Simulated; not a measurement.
# Phonons of KCl

Sylvite (KCl, space group Fm3̄m, No. 225), a = 6.077 Å. Frequencies computed with LDA from displaced atoms in supercells that cover a 6 × 6 × 6 mesh of wavevectors (a plane-wave cutoff of 420 eV and 6 × 6 × 6 k-points for the unit cell), at the computed lattice constants. The density of states beside it is slightly smoothed.

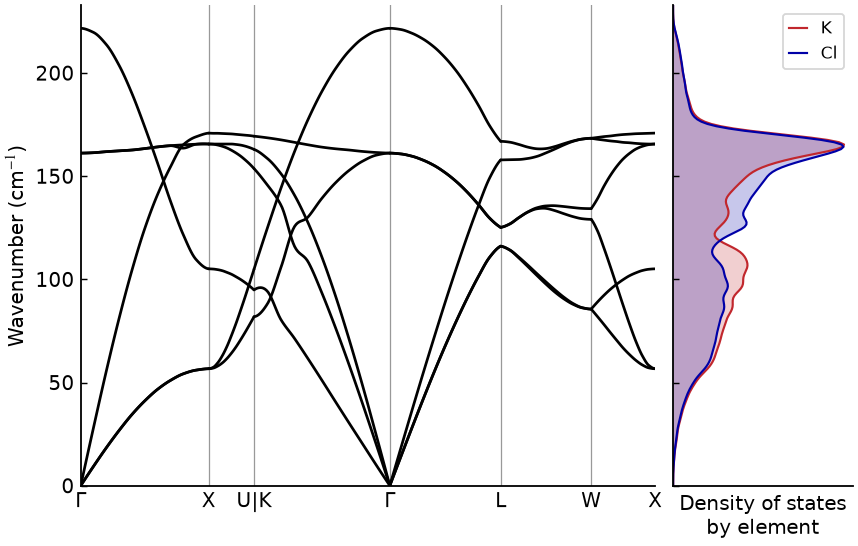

The density of states peaks near 164 cm⁻¹; half of all modes lie below 135 cm⁻¹. Along Γ–X, for example, the two lowest branches coincide: they are the transverse acoustic pair, which reaches 56.7 cm⁻¹ at X. With these modes the heat capacity at 300 K is 97 % of the Dulong–Petit value. The zero-point energy comes to 23.6 meV per atom. Close to Γ the long-range electric field of the longitudinal optical vibrations matters: towards X the highest mode starts at 222 cm⁻¹, while without that field no zone-centre mode would lie above 161 cm⁻¹.

```
point              frequencies (cm⁻¹)
    Γ         0.0 (3×), 161 (2×), 222
    X   56.7 (2×), 105, 166 (2×), 171
 U, K  81.9, 94.9, 105, 154, 163, 169
    L    116 (2×), 125 (2×), 158, 167
    W   85.6 (2×), 129, 134, 168 (2×)
```

Measured cost: 20 min on 8 threads of Intel Xeon at 2.70GHz, shared host (finite-displacement phonons and thermal conductivity, LDA, KCl, 2 atoms in the unit cell, k-mesh 6×6×6, cutoff 420 eV, q-mesh 6×6×6, third-order supercell 3×3×3, dense mesh 17×17×17).
